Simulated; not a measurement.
# SiNH (singlet): inputs that go wrong at distance Si1–N2 = 1.909 Å

2 inputs are run for SiNH (singlet) as typed; the log has to tell whether the result can be used and what must change.

Method: the settings change from run to run; program: unnamed code, Gaussian basis.

29 further runs of the same task are left out: 5 for a known fault of the program, 19 that didn't finish, 5 set aside as unsound or not needed.

## (1) The system

The geometry derives from a PBE0/def2-TZVP stationary point (not a proven minimum). One bond is set to the value named and the two fragments are kept rigid.

3 atoms, charge 0, spin multiplicity 1.

Atoms are counted from 1 here; the program's logs count them from 0.

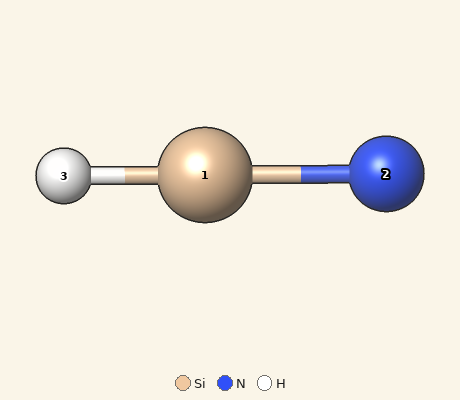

The structure; silicon light orange, nitrogen blue, hydrogen white; atoms are numbered from 1 in the order of the file.

## (2) Input 1

Contents of in.yaml:

```yaml
crystal:
  periodic: [false, false, false]
  atoms:
    - {symbol: Si, position_ang: [0.000000, 0.000000, 0.140616]}
    - {symbol: N, position_ang: [0.000000, 0.000000, -1.768384]}
    - {symbol: H, position_ang: [0.000000, 0.000000, 1.627768]}
basis:
  gaussian: {orbitals: cc-pVDZ}
magnetization: {spin_polarized: false}
hamiltonian: {xc: {name: r2SCAN}}
correlation: {method: fic_mrcisd_q, electrons: outside_noble_gas}
```

Command:

```console
dft run in.yaml --threads 1 --pin off --events-out ev --progress --plain --max-ram 2393MiB
```

Standard output:

```text
Error: this correlation method needs an active space: name one as the reference
```

Run time: 0.03 s. Hardware: 1 thread of Arm Neoverse V1, shared host.

**Diagnosis.** The run was refused. This method needs an active space and has none. Cure: add an active_space block.

## (3) Input 2

Contents of in.yaml:

```yaml
crystal:
  periodic: [false, false, false]
  atoms:
    - {symbol: Si, position_ang: [0.000000, 0.000000, 0.140616]}
    - {symbol: N, position_ang: [0.000000, 0.000000, -1.768384]}
    - {symbol: H, position_ang: [0.000000, 0.000000, 1.627768]}
basis:
  gaussian: {orbitals: STO-3G}
correlation: {method: fic_mrcisd_q, electrons: valence, active_space: {window: {electrons: 2, orbitals: 2}, states: [{multiplicity: 1, irrep: E1u, weights: [1]}]}}
```

Launched as before.

Standard output:

```text
Functional definition: HF
  name "HF"
  cite "Fock, Z. Phys. 61, 126 (1930) doi:10.1007/BF01340294"
  parent pbe
  exchange = exact_x
  correlation = 0
235 factors; integrals over basis functions are off by at most 2.4e-8 eV
mean field evaluation 1: about -9226.8174 eV, gradient 5.7e1 eV
mean field evaluation 2: about -9226.8218 eV, gradient 5.7e1 eV
mean field evaluation 4: about -9240.7174 eV, gradient 1.1e1 eV
mean field evaluation 8: about -9241.1670 eV, gradient 1.1e-1 eV
mean field evaluation 16: about -9241.1616 eV, gradient 2.0e-5 eV
mean field evaluation 32: about -9234.4252 eV, gradient 1.4e1 eV
mean field evaluation 64: about -9240.4366 eV, gradient 7.3e0 eV
mean field evaluation 96: about -9235.2630 eV, gradient 3.4e-1 eV
mean field evaluation 128: about -9229.5846 eV, gradient 3.5e0 eV
mean field evaluation 160: about -9241.2099 eV, gradient 9.9e-7 eV
mean field -9241.20994523 eV, -339.6082015703 hartree, gradient 9.9e-7 eV, S^2 0.000000; 12 other end points of the search recorded, 0 dependent functions left out; unrestricted orbitals would lower it
reference -9241.20994523 eV, -339.6082015703 hartree; 11, 11 occupied and 4, 4 virtual orbitals, 235 factors
Error: the irrep E1u is not accepted for these orbitals, which take A1, B1, B2, A2, or 1 to 4
```

Wall time 0.18 s (1 thread of Arm Neoverse V1, shared host).

Diagnosis: The run stopped with an error. The symmetry label isn't in the molecule's group. Cure: name an irrep that the log lists.

## (4) How the runs ended

```csv
input,level,ended,cause,time
1,'fic_mrcisd_q'/cc-pVDZ,refused,this method needs an active space and has none,0.03 s
2,"MRCISD+Q(2,2)/STO-3G",stopped by an error,the symmetry label isn't in the molecule's group,0.18 s
```

1 refused, 1 stopped by an error.
